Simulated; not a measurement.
# GeHO (quartet): wave-function methods side by side at distance Ge1–O2 = 2.511 Å, cc-pVTZ, part 2 of 2

Gaussian basis; cc-pVTZ, core rule «outside noble gas», up to 15 orbitals frozen. Earlier steps stand in the parts before.

## Step 11: CASSCF and MRCISD+Q, 11 electrons in 9 orbitals

in.yaml reads:

```yaml
crystal:
  periodic: [false, false, false]
  atoms:
    - {symbol: Ge, position_ang: [0.000000, -0.045347, 0.438796]}
    - {symbol: O, position_ang: [0.000000, 0.122112, -2.066614]}
    - {symbol: H, position_ang: [0.000000, 1.329735, 1.181060]}
basis:
  gaussian: {orbitals: cc-pVTZ}
magnetization: {spin_polarized: false, initial_magnetization: 3}
correlation: {method: fic_mrcisd_q, electrons: outside_noble_gas, active_space: {window: {electrons: 11, orbitals: 9}, shells: [{species: Ge, l: s, shell: 4}, {species: Ge, l: p, shell: 4}, {species: H, l: s, shell: 1}, {species: O, l: s, shell: 2}, {species: O, l: p, shell: 2}]}}
```

Launch:

```bash
dft run in.yaml --threads 2 --pin off --events-out ev --progress --plain --max-ram 16896MiB --backend cuda --devices 0, --max-vram 18GiB
```

What it wrote (excerpt; [...] marks lines left out):

```text
Functional definition: HF
  name "HF"
  cite "Fock, Z. Phys. 61, 126 (1930) doi:10.1007/BF01340294"
  parent pbe
[...]
996 factors; integrals over basis functions are off by at most 1.9e-7 eV
[...]
mean field -58524.33914183 eV, -2150.7297942404 hartree, gradient 1.3e-6 eV, S^2 3.750000; 19 other end points of the search recorded, 0 dependent functions left out
reference -58524.33914183 eV, -2150.7297942404 hartree; 22, 19 occupied and 65, 68 virtual orbitals, 996 factors
state -58525.40229884 eV, -2150.7688645398 hartree
contracted CI cycle   1: correlation 0.00000000 eV, 0.0000000000 hartree, residual 2.95e1 eV
contracted CI cycle   2: correlation -6.06983369 eV, -0.2230622737 hartree, residual 4.33e0 eV
contracted CI cycle   3: correlation -6.25710637 eV, -0.2299444180 hartree, residual 1.21e0 eV
contracted CI cycle   4: correlation -6.27169187 eV, -0.2304804253 hartree, residual 3.18e-1 eV
contracted CI cycle   5: correlation -6.27271522 eV, -0.2305180325 hartree, residual 7.19e-2 eV
contracted CI cycle   6: correlation -6.27276763 eV, -0.2305199584 hartree, residual 1.80e-2 eV
contracted CI cycle   7: correlation -6.27277071 eV, -0.2305200716 hartree, residual 4.59e-3 eV
contracted CI cycle   8: correlation -6.27277091 eV, -0.2305200790 hartree, residual 1.15e-3 eV
state -58525.40229884 eV, -2150.7688645398 hartree; corrected -58532.15083916 eV, -2151.0168688223 hartree
Total energy: -58532.15083916 eV, -2151.0168688223 hartree
Checks for a lower state left out: starts, orbital_swaps
```

Wall time 12 s (1 × H100 (card shared with other runs) with 2 threads of AMD EPYC 7R13, shared host); peak host memory 0.88 GiB.

From the report: 2,212 determinants; active occupations 2.00, 1.99, 1.98, 1.89, 1.01, 1.00, 1.00, 0.10, 0.03.

## Step 12: CASSCF and NEVPT2, 11 electrons in 9 orbitals

in.yaml reads:

```yaml
crystal:
  periodic: [false, false, false]
  atoms:
    - {symbol: Ge, position_ang: [0.000000, -0.045347, 0.438796]}
    - {symbol: O, position_ang: [0.000000, 0.122112, -2.066614]}
    - {symbol: H, position_ang: [0.000000, 1.329735, 1.181060]}
basis:
  gaussian: {orbitals: cc-pVTZ}
magnetization: {spin_polarized: false, initial_magnetization: 3}
correlation: {method: sc_nevpt2, electrons: outside_noble_gas, active_space: {window: {electrons: 11, orbitals: 9}, shells: [{species: Ge, l: s, shell: 4}, {species: Ge, l: p, shell: 4}, {species: H, l: s, shell: 1}, {species: O, l: s, shell: 2}, {species: O, l: p, shell: 2}]}}
```

Launch:

```bash
dft run in.yaml --threads 1 --pin off --events-out ev --progress --plain --max-ram 5632MiB --backend cpu
```

What it wrote (excerpt; [...] marks lines left out):

```text
Functional definition: HF
  name "HF"
  cite "Fock, Z. Phys. 61, 126 (1930) doi:10.1007/BF01340294"
  parent pbe
[...]
996 factors; integrals over basis functions are off by at most 1.9e-7 eV
[...]
mean field -58524.33914183 eV, -2150.7297942404 hartree, gradient 1.3e-6 eV, S^2 3.750000; 19 other end points of the search recorded, 0 dependent functions left out
reference -58524.33914183 eV, -2150.7297942404 hartree; 22, 19 occupied and 65, 68 virtual orbitals, 996 factors
state -58525.40229884 eV, -2150.7688645398 hartree
state -58525.40229884 eV, -2150.7688645398 hartree; corrected -58530.90498786 eV, -2150.9710846314 hartree
Total energy: -58530.90498786 eV, -2150.9710846314 hartree
Checks for a lower state left out: starts, orbital_swaps
```

Wall time 25 s (1 thread of AMD EPYC 7R13, shared host).

From the report: 2,212 determinants; active occupations 2.00, 1.99, 1.98, 1.89, 1.01, 1.00, 1.00, 0.10, 0.03.

## Step 13: Natural occupations

Natural occupations of the CASSCF valence state about the gap (report; correlated orbitals 2 to 9): 1.986, 1.976, 1.893, 1.014, 1.001, 0.999, 0.103, 0.028. The count of effectively unpaired electrons, Σ n²(2 − n)², is 3.08; a single determinant of this spin has 3.

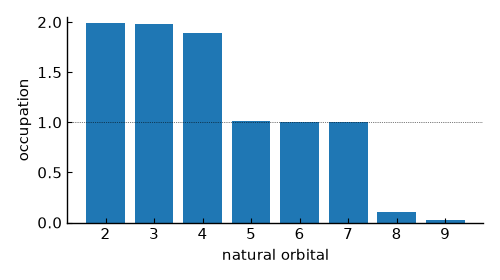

Natural occupations of the CASSCF valence state.

## Step 14: The ladder

No level here is safe as a reference; RCCSDT(Q) serves as a yardstick only. Rows without a time come out of other runs: HF, MP2 and CCSD of CCSD(T), CCSDT of CCSDT(Q), CASSCF and MRCISD of the multireference runs.

Differences are taken before rounding.

```
          method  energy from the lowest RHF (kcal/mol)  from RCCSDT(Q) (kcal/mol)         time
             RHF                                   0.00                    +183.23             
             UHF                                  -8.04                    +175.19             
            RMP2                                -149.03                     +34.21             
            UMP2                                -150.05                     +33.19             
            CISD                                -160.73                     +22.50         45 s
           RCCSD                                -175.08                      +8.15             
           UCCSD                                -175.80                      +7.43             
        RCCSD(T)                                -180.72                      +2.51         68 s
        UCCSD(T)                                -181.16                      +2.08         60 s
         BCCD(T)                                -181.20                      +2.04         70 s
          RCCSDT                                -182.67                      +0.56             
          UCCSDT                                -182.96                      +0.27             
       RCCSDT(Q)                                -183.23                          0   56 s (GPU)
       UCCSDT(Q)                                -183.45                      -0.22   43 s (GPU)
     CASSCF pair                                 -11.37                    +171.86             
     NEVPT2 pair                                -155.22                     +28.02  5.5 s (GPU)
     MRCISD pair                                -164.77                     +18.46             
   MRCISD+Q pair                                -178.16                      +5.07  9.5 s (GPU)
  CASSCF valence                                 -24.52                    +158.72             
  NEVPT2 valence                                -151.41                     +31.82         25 s
  MRCISD valence                                -169.17                     +14.06             
MRCISD+Q valence                                -180.14                      +3.09   12 s (GPU)
```

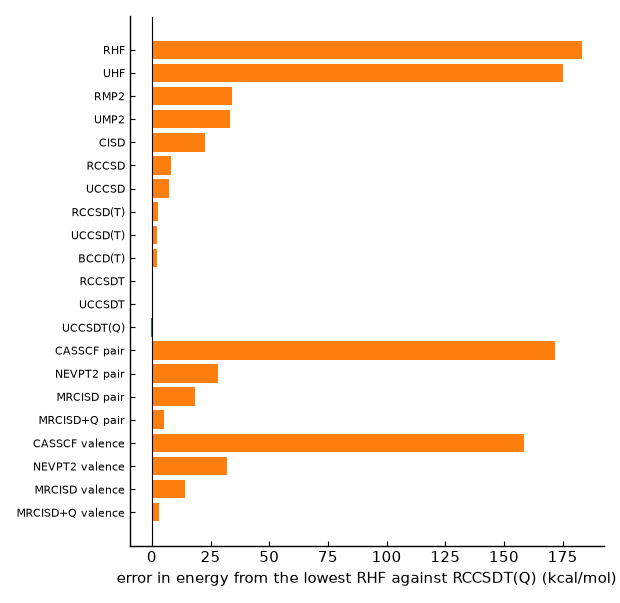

Error of each method against RCCSDT(Q).

Some runs used a GPU and others CPU threads alone; cost is compared among the CPU runs only.

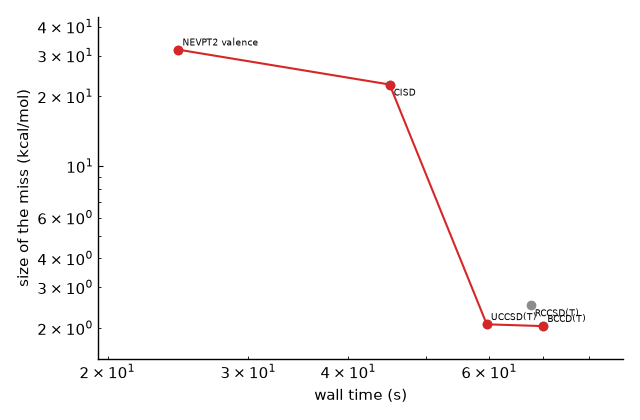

Accuracy for the time spent; red marks the levels that beat every quicker one drawn. Times are from a shared host.

## Step 15: What came out

The summary covers parts 1 to 2.

| quantity | value |
| --- | --- |
| RCCSDT(Q) below the RHF energy | -7.9458 eV |
| RMP2 from RCCSDT(Q) | +34.21 kcal/mol |
| UMP2 from RCCSDT(Q) | +33.19 kcal/mol |
| RCCSD from RCCSDT(Q) | +8.15 kcal/mol |
| RCCSD(T) from RCCSDT(Q) | +2.51 kcal/mol |
| UCCSD(T) from RCCSDT(Q) | +2.08 kcal/mol |
| UCCSDT(Q) from RCCSDT(Q) | -0.22 kcal/mol |
| NEVPT2 pair from RCCSDT(Q) | +28.02 kcal/mol |
| MRCISD+Q pair from RCCSDT(Q) | +5.07 kcal/mol |
| NEVPT2 valence from RCCSDT(Q) | +31.82 kcal/mol |
| T1 diagnostic | 0.094 |
| effectively unpaired electrons | 3.08 |

In words: RCCSD(T) lands +2.51 kcal/mol from the yardstick (1.4 % of the correlation energy). The occupations are near whole numbers, but T1 = 0.094 shows that the orbitals relax strongly. Warnings: spin contamination; large T1 diagnostic.
